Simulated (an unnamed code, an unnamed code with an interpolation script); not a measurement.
**From a coarse GW mesh to bands everywhere: K2PdCl4 (P4/mmm)**

Wanted: quasiparticle gap and band widths of K2PdCl4 (P4/mmm) over the whole zone.

Main program and level: unnamed code; LDA, Wannier functions and G0W0, plane waves, PAW.

## (1) The structure

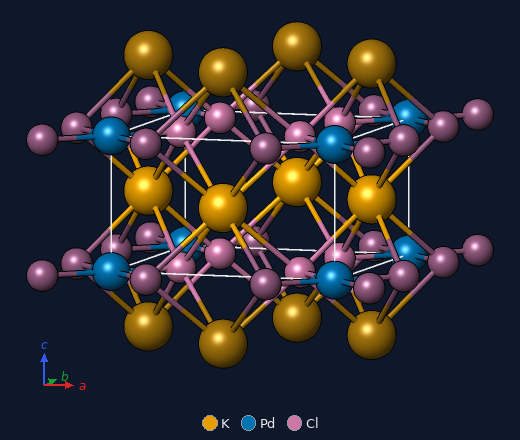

Start, viewed slightly off an axis; potassium orange, palladium blue, chlorine pink. Some periodic images of atoms are drawn too.

The cell and positions come from the Crystallography Open Database and are kept as given unless a step says otherwise.

## (2) LDA bands

Levels along a band path, at the cheap level, show where the edges lie and whether the meshes to come will hold them.

This step: DFT, LDA, plane waves, PAW; PAW set soft_1.

input.yaml

```yaml
crystal:
  lattice:
    - [7.0259, 0.0, 0.0]
    - [0.0, 7.0259, 0.0]
    - [0.0, 0.0, 4.0797]
  atoms:
    - { symbol: K, position: [0.0, 0.5, 0.5] }
    - { symbol: K, position: [0.5, 0.0, 0.5] }
    - { symbol: Pd, position: [0.0, 0.0, 0.0] }
    - { symbol: Cl, position: [0.23214, 0.23214, 0.0] }
    - { symbol: Cl, position: [0.76786, 0.23214, 0.0] }
    - { symbol: Cl, position: [0.76786, 0.76786, 0.0] }
    - { symbol: Cl, position: [0.23214, 0.76786, 0.0] }
kpoints:
  mp_grid: { grid: [2, 2, 4] }
  band_path:
    path:
      - [[0.0, 0.0, 0.0], [0.0, 0.5, 0.0], [0.5, 0.5, 0.0], [0.0, 0.0, 0.0], [0.0, 0.0, 0.5], [0.0, 0.5, 0.5], [0.5, 0.5, 0.5], [0.0, 0.0, 0.5]]
      - [[0.0, 0.5, 0.0], [0.0, 0.5, 0.5]]
      - [[0.5, 0.5, 0.0], [0.5, 0.5, 0.5]]
    npoints: 10
hamiltonian:
  xc: lda
  pseudopotentials: { kind: paw, paw: { folder: soft_1 }, xc_functional: pbe }
scf:
  occupations: { method: fermi_dirac, width: 0.02 }
  n_extra_bands: 107
output:
  eigenvalues: true
  fatbands: true
  write_density: true
  write_potential: true
  elf: true
  volumetric_format: npy
```

Launch:

```bash
$ dft run input.yaml --threads 8 --pin off --max-ram 18432MiB --backend cpu --events-out ev --progress --plain --runs-dir out
```

Numbers of over 12 decimals in the logs are rounded to 6 here.

The program printed:

```text
scf.n_extra_bands = 107 over 32 filled bands (N_el = 64.0): the run solves 139 bands
Engine: dft, x86_64-unknown-linux-gnu
Pseudopotentials: kind: paw
Pseudopotential: K, paw, valence charge 9, recommended cutoff 420 eV (normal), soft_1/K.paw
Pseudopotential: Pd, paw, valence charge 18, recommended cutoff 420 eV (normal), soft_1/Pd.paw
Pseudopotential: Cl, paw, valence charge 7, recommended cutoff 420 eV (normal), soft_1/Cl.paw
Functional definition: SPW92
  exchange = slater_x
  correlation = pw_c
Crystal: 7 atoms, lattice volume = 201.387 Å³
Basis set: ecut = 420 eV, 3945 PW (Γ)
Bands: 139, of which v1, the nominal top of the filled ones, is band 32 counted from 1 (31 counted from 0)
Symmetry: 16 space group operations
Space group: P4/mmm (ITA 123), of the structure as read, at distance tolerance 5.9e-5 Å
k-points: 9 of 16
Non-local potential: K, projectors of the file, l = 0: 3, l = 1: 2, l = 2: 2
Non-local potential: Pd, projectors of the file, l = 0: 2, l = 1: 2, l = 2: 2, l = 3: 1
Non-local potential: Cl, projectors of the file, l = 0: 2, l = 1: 2, l = 2: 1
PAW form: soft (Blöchl's): semilocal exchange-correlation on the pseudo side does not see the compensation charge
PAW frozen core: K, regenerated for the run's functional, and the local potential with it (the file was generated under x = pbe(κ = 0.804, μ = 0.219515), c = pbe(β = 0.066725))
PAW frozen core: Pd, regenerated for the run's functional, and the local potential with it (the file was generated under x = pbe(κ = 0.804, μ = 0.219515), c = pbe(β = 0.066725))
PAW frozen core: Cl, regenerated for the run's functional, and the local potential with it (the file was generated under x = pbe(κ = 0.804, μ = 0.219515), c = pbe(β = 0.066725))
PAW one-centre angular grid: K, 110 points (default); XC on 64 Gauss nodes
PAW one-centre angular grid: Pd, 590 points (default); XC on 64 Gauss nodes
PAW one-centre angular grid: Cl, 110 points (default); XC on 64 Gauss nodes
Initial density: superposition of atomic densities (chi_scale 0.1, normalization cell, long waves kept (reshape's long-wave potential 0.01 eV rms))
Initial wavefunctions: pseudopotential atomic-orbital guess
Functional: x = slater, c = lda
SCF iter   1: F=—  HF=-14027.550975 eV  |F-HF|=—  |Δ(HF+E_count)|=         —  Δρ=6.58e-2  dr2=1.33e1  ethr=3.10e-3  ⟨swp⟩=5.0  Hψ=5526  notcnv=0  defer=674
preconditioner: auto → Resta (q_TF=auto, 2.254 Å⁻¹)  ε∞=1.5  [insulator: Δε(μ)=1.476 eV  Ē_g=26.135 eV  σ=0.020 eV  W_gap=1.00  n_scr=38 (ndim 8)  ℏωp=18.9 eV  f_vac=0.091  D(μ)=0.00/eV (n_scr^D=0)  ε∞_Penn≈1.5]
SCF iter   2: F=—  HF=-14024.507169 eV  |F-HF|=—  |Δ(HF+E_count)|=    3.04e0  Δρ=4.79e-2  dr2=6.55e0  ethr=3.10e-3  ⟨swp⟩=3.0  Hψ=1858  notcnv=0  defer=901
SCF iter   3: F=—  HF=-14023.260382 eV  |F-HF|=—  |Δ(HF+E_count)|=    1.25e0  Δρ=1.87e-2  dr2=8.74e-1  ethr=3.10e-3  ⟨swp⟩=2.9  Hψ=1792  notcnv=0  defer=895
SCF iter   4: F=—  HF=-14023.027111 eV  |F-HF|=—  |Δ(HF+E_count)|=   2.33e-1  Δρ=6.42e-3  dr2=8.78e-2  ethr=1.36e-3  ⟨swp⟩=2.1  Hψ=1472  notcnv=0  defer=894
SCF iter   5: F=—  HF=-14022.993737 eV  |F-HF|=—  |Δ(HF+E_count)|=   3.34e-2  Δρ=1.19e-3  dr2=3.87e-3  ethr=1.37e-4  ⟨swp⟩=3.1  Hψ=600  notcnv=0  defer=902
SCF iter   6: F=—  HF=-14022.993055 eV  |F-HF|=—  |Δ(HF+E_count)|=   6.82e-4  Δρ=1.96e-4  dr2=1.14e-4  ethr=6.05e-6  ⟨swp⟩=2.1  Hψ=589  notcnv=0  defer=902
SCF iter   7: F=—  HF=-14022.993134 eV  |F-HF|=—  |Δ(HF+E_count)|=   7.90e-5  Δρ=2.85e-5  dr2=2.90e-6  ethr=1.78e-7  ⟨swp⟩=2.2  Hψ=564  notcnv=0  defer=902
SCF iter   8: F=—  HF=-14022.993136 eV  |F-HF|=—  |Δ(HF+E_count)|=   1.52e-6  Δρ=1.04e-5  dr2=2.72e-7  ethr=4.54e-9  ⟨swp⟩=2.2  Hψ=1502  notcnv=0  defer=902
SCF iter   9: F=-14022.993136 eV  HF=-14022.993136 eV  |F-HF|=1.46e-8  |Δ(HF+E_count)|=   1.91e-7  Δρ=4.29e-6  dr2=4.46e-8  ethr=1.56e-10  ⟨swp⟩=14.6  Hψ=10307  notcnv=0
SCF 1 converged in 9 iterations: F = -14022.993136 eV  dr2 = 4.46e-8
[...]
NSCF: frozen V_eff on 93 k-points
SCF converged after 9 iterations
Free energy (F): -14022.993136 eV
Harris-Foulkes:  -14022.993136 eV  (|F-HF|=1.46e-8)
Internal energy: -14022.993136 eV  (E = F + TS)
E sigma→0 (E₀):  -14022.993136 eV
Fermi energy:    3.204815 eV
--- Per-component energies (eV) ---
  E_band       = -730.344693
  E_kinetic    = 1565.930662
  E_local      = -6713.535400  (includes V_loc(G=0)·N_el)
  E_nonlocal   = 539.329102
  E_hartree    = 2675.033270
  E_xc         = -827.737494
  E_vxc        = -965.177938  (∫ρ·V_xc dr)
  E_paw        = -7669.210213  (= ΣΔE_a)
  E_vpaw       = -506.954127  (= ΣTr[D̂ρ^β])
  E_aug_tail   = 0.000626  (compensation charges beyond the density's cutoff)
  E_ewald      = -3594.761391
  E_core_change = 1.957702  (= ΣΔE_core)
  E_smearing   = -0.000000  (= −TS)
  E_closure    = -0.000000  (closes the sum)
  Σ components = -14022.993136   (vs F -14022.993136, Δ=0.00e0)
--- Band table (eV; the first three rows and the last of 9) ---
  k-point 0: bands = [... 28 lower, 1.6305, 1.7096, 2.4185, 2.4185, 4.6954, 6.4816, 7.8306, 9.4373, ... 103 higher]
  k-point 1: bands = [... 28 lower, 1.8047, 1.9950, 2.2975, 2.2975, 4.7140, 7.3409, 7.9967, 8.6681, ... 103 higher]
  k-point 2: bands = [... 28 lower, 1.9121, 2.1939, 2.1939, 2.4221, 4.7329, 6.7955, 8.9646, 9.1515, ... 103 higher]
  k-point 8: bands = [... 28 lower, 2.1139, 2.1139, 2.2091, 2.4991, 4.0378, 7.6176, 9.4459, 9.9495, ... 103 higher]
```

Run time: 13 s. Hardware: 8 threads of INTEL XEON PLATINUM 8581C at 2.10GHz (Emerald Rapids), shared host; peak memory 1.9 GiB.

The column dr2 measures how far the density is from self-consistency, as an energy; F and HF (Harris–Foulkes) agree once it is small.

This step gave:

| Item | Value |
| --- | --- |
| filled bands | 32 |
| gap | 1.390 eV |
| valence top at | A |
| conduction bottom at | M |
| least direct gap | 1.423 eV |

The gap is indirect, with the least direct gap 0.03 eV higher.

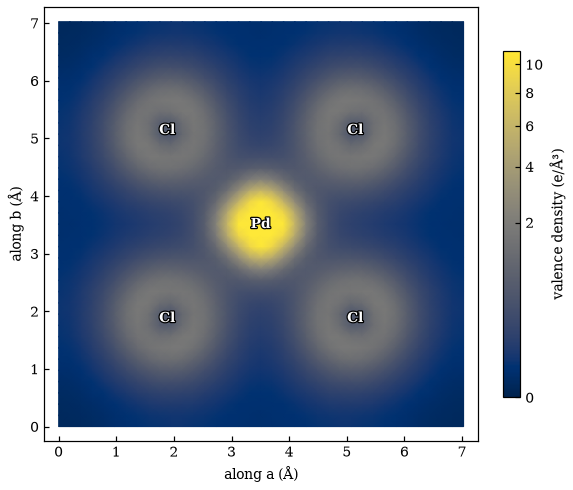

Valence density in the ab plane at fractional z = 0.000, with atoms of Pd and Cl within 0.2 Å of it. It is the smooth field of the valence electrons, not physical close to the nuclei. The map starts off the cell's origin, so that atoms lie inside it. The colour scale is stretched toward low values.

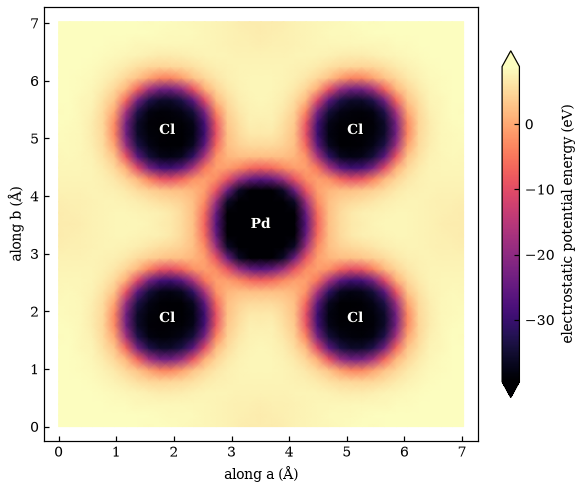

Electrostatic potential energy in the ab plane at fractional z = 0.000, with atoms of Pd and Cl within 0.2 Å of it. With pseudopotentials it is smooth inside the atoms' cores, unlike the true potential. The map starts off the cell's origin, so that atoms lie inside it.

## (3) Wannier functions (Cl:3p Pd:4d) on 4×4×8

Localised functions give a small Hamiltonian that interpolates between mesh points at no cost.

This step: maximally localised Wannier functions, LDA, plane waves, PAW; PAW set soft_1.

input.yaml, the sections that differ from step 2:

```yaml
kpoints:
  mp_grid: { grid: [2, 2, 4] }
scf:
  occupations: { method: fixed }
  n_extra_bands: 107
output:
  wannier:
    kmesh: [4, 4, 8]
    projections: [{ species: Cl, l: p, shell: 3 }, { species: Pd, l: d, shell: 4 }]
    minimise: true
    write_hr: true
    seedname: w
    conv_tol: 1.0e-06
    max_iter: 20000
    stability_check: false
    disentanglement:
      window: [-2.21, 7.39]
      frozen_window: [-2.21, 4.39]
      conv_tol: 1.0e-08
# crystal, hamiltonian: as in step 2
```

The program printed:

```text
[...]
Crystal: 7 atoms, lattice volume = 201.387 Å³
Basis set: ecut = 420 eV, 3945 PW (Γ)
Bands: 139, of which v1, the nominal top of the filled ones, is band 32 counted from 1 (31 counted from 0)
Symmetry: 16 space group operations
[...]
k-points: 9 of 16
[...]
SCF iter   1: F=—  HF=-14027.551244 eV  |F-HF|=—  |Δ(HF+E_count)|=         —  Δρ=6.59e-2  dr2=1.34e1  ethr=3.10e-3  ⟨swp⟩=4.1  Hψ=4440  notcnv=0  defer=899
[...]
SCF iter   9: F=-14022.993136 eV  HF=-14022.993136 eV  |F-HF|=2.47e-8  |Δ(HF+E_count)|=   4.55e-9  Δρ=2.59e-6  dr2=1.56e-8  ethr=1.56e-10  ⟨swp⟩=14.8  Hψ=11784  notcnv=0
SCF 1 converged in 9 iterations: F = -14022.993136 eV  dr2 = 1.56e-8
[...]
NSCF: frozen V_eff on 34 k-points
the Wannier pass solved 34 of the 128 points of its mesh, and has the states at the others by symmetry: states obtained by the crystal's operations at points that were solved too leave a residual of 5.41e-13 eV (read by the count's bands and the next), within 6.67e-6 eV
SCF converged after 9 iterations
Free energy (F): -14022.993136 eV
[...]
Internal energy: -14022.993136 eV  (E = F + TS)
E sigma→0 (E₀):  -14022.993136 eV
Fermi energy:    2.499158 eV
[...]
--- Band table (eV; the first three rows and the last of 9) ---
  k-point 0: bands = [... 28 lower, 1.6305, 1.7096, 2.4186, 2.4186, 4.6954, 6.4816, 7.8306, 9.4373, ... 103 higher]
  k-point 1: bands = [... 28 lower, 1.8047, 1.9951, 2.2976, 2.2976, 4.7141, 7.3409, 7.9967, 8.6680, ... 103 higher]
  k-point 2: bands = [... 28 lower, 1.9121, 2.1939, 2.1939, 2.4222, 4.7329, 6.7955, 8.9646, 9.1515, ... 103 higher]
  k-point 8: bands = [... 28 lower, 2.1139, 2.1139, 2.2091, 2.4992, 4.0379, 7.6175, 9.4459, 9.9495, ... 103 higher]
Wannier search: line search 1 of at most 20000: gauge-dependent spread (as the search counts it) 0.4601119 Å², largest recent change 8.1e-2 Å² against conv_tol 1.0e-6 Å², 0 stops escaped
```

Wall time 13 s (8 threads); peak memory 1.7 GiB; 94 s of CPU time.

This step gave:

```yaml
gauge_invariant_spread: 21.34 Å²
diagonal_spread: 7.58e-5 Å²
off_diagonal_spread: 0.3859 Å²
total_spread: 21.73 Å²
least_projectability: 0.7989
localisation_steps: 22
disentanglement_steps: 3
r_m_s_interpolation_error: 8.66e-5 eV
r_m_s_error_near_the_gap: 1.09e-4 eV
```

Near the gap the model misses directly solved bands by 0.1 meV r.m.s. and by 1 meV at most in the window tested. This tests the starting bands, not the corrections carried with them.

Wannier functions, by row:

```
function  x (Å)  y (Å)  z (Å)  spread (Å²)  nearest atom  distance (Å)
       1  1.616  1.616      0         1.42           Cl4         0.022
       2  1.652  1.589      0        1.416           Cl4         0.047
       3  1.589  1.652      0        1.416           Cl4         0.047
       4   5.41  1.616      0         1.42           Cl5         0.022
       5  5.374  1.589      0        1.416           Cl5         0.047
       6  5.437  1.652      0        1.416           Cl5         0.047
       7   5.41   5.41      0         1.42           Cl6         0.022
       8  5.374  5.437      0        1.416           Cl6         0.047
       9  5.437  5.374      0        1.416           Cl6         0.047
      10  1.616   5.41      0         1.42           Cl7         0.022
      11  1.652  5.437      0        1.416           Cl7         0.047
      12  1.589  5.374      0        1.416           Cl7         0.047
      13      0      0      0        1.074           Pd3             0
      14      0      0      0        0.849           Pd3             0
      15      0      0      0        0.849           Pd3             0
      16      0      0      0         0.86           Pd3             0
      17      0      0      0         1.09           Pd3             0
```

Frozen up to 1.89 eV; above it the model need not follow the bands. Electronic bands along the path, in eV, zero at the valence-band top:

```
    point  band 29  band 30  band 31  band 32  band 33
        Γ    -0.87    -0.79    -0.08    -0.08     2.20
        X    -0.90    -0.53    -0.10    -0.02     1.90
        M    -0.87    -0.20    -0.03    -0.03     1.39
        Γ    -0.87    -0.79    -0.08    -0.08     2.20
        Z    -0.59    -0.31    -0.31    -0.08     2.23
        R    -0.45    -0.42    -0.29    -0.02     1.96
        A    -0.39    -0.39    -0.29     0.00     1.54
        Z    -0.59    -0.31    -0.31    -0.08     2.23
jump to X    -0.90    -0.53    -0.10    -0.02     1.90
        R    -0.45    -0.42    -0.29    -0.02     1.96
jump to M    -0.87    -0.20    -0.03    -0.03     1.39
        A    -0.39    -0.39    -0.29     0.00     1.54
```

The same for Kohn-Sham, solved directly:

```
point  band 29  band 30  band 31  band 32  band 33
    Γ    -0.87    -0.79    -0.08    -0.08     2.20
    X    -0.90    -0.53    -0.10    -0.02     1.90
    M    -0.87    -0.20    -0.03    -0.03     1.39
    Γ    -0.87    -0.79    -0.08    -0.08     2.20
    Z    -0.59    -0.31    -0.31    -0.08     2.23
    R    -0.45    -0.42    -0.29    -0.02     1.96
    A    -0.39    -0.39    -0.29     0.00     1.54
    Z    -0.59    -0.31    -0.31    -0.08     2.23
    X    -0.90    -0.53    -0.10    -0.02     1.90
    R    -0.45    -0.42    -0.29    -0.02     1.96
    M    -0.87    -0.20    -0.03    -0.03     1.39
    A    -0.39    -0.39    -0.29     0.00     1.54
```

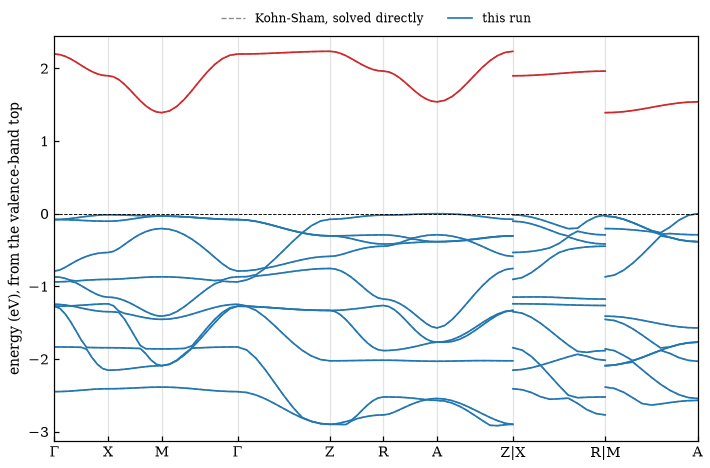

Electronic bands along the path; lines of filled and empty bands in two colours; dashed: Kohn-Sham, solved directly.

(Part 1 of 2 ends here.)

[Paths, hosts, dates, memory and timing lines, banners, echoed tables and standing remarks are left out of the program output.]

[Logs are printed without paths, hosts, clocks, repeated set-up lines and the standing remarks that a program may print on its own settings, such as how far it seeks lower states.]

[Runs of the session that timed out or met a known fault of the program may be left out.]

[Hosts, paths, dates, database ids (printed as entryN), source tags and the programs' standing remarks are cut or masked in the printed files.]
